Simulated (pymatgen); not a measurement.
# SbOF seen with X-rays and with neutrons

SbOF in the monoclinic space group P2₁/c, a = 5.721 Å, b = 6.365 Å, c = 5.595 Å and β = 95.9° (computed by DFT). The two patterns below are simulations from the same structure, for Mo Kα radiation (0.7107 Å) and neutrons of 1.1545 Å (without magnetic scattering). The axis d doesn’t depend on the wavelength, so lines of the same planes stand at the same place.

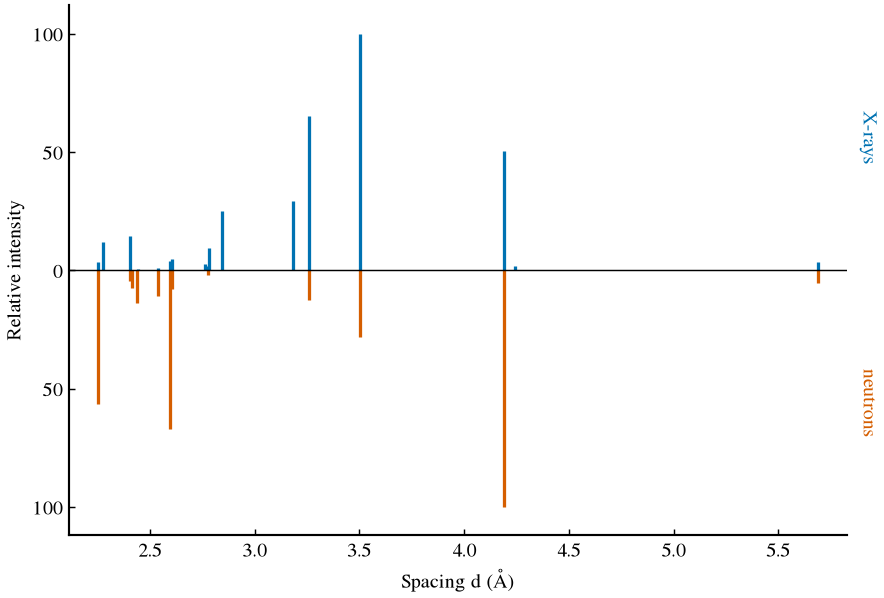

In the range that both cover, (111̄) (d = 3.505 Å) is the strongest line with X-rays and (011) (d = 4.190 Å) with neutrons. (210) goes from 4 % with X-rays to 67 % with neutrons. (111̄) goes from 100 % with X-rays to 28 % with neutrons. X-rays scatter from electrons, so Sb with 51 of them outweighs O with 8, and the atoms' scattering falls off towards small d. Neutrons scatter from nuclei, without such a fall-off, and with scattering lengths that have nothing to do with the number of electrons: 5.6 fm for Sb, 5.7 fm for F and 5.8 fm for O. The X-ray pattern was computed with B factors of 0.7 to 1.6 Å², the neutron pattern with B factors of 0.6 to 1.2 Å². Both patterns are scaled to their strongest line in the range shown; lines under about 2 % are missing. The run says nothing on whether this crystal structure is the stable one.

Wall times of the underlying runs (pymatgen, SbOF), all on 1 thread of AMD EPYC 7R43 (Zen 3), shared host:

| run | wall time |
| --- | --- |
| X-ray powder pattern | 2.5 s |
| neutron powder pattern | 2.3 s |
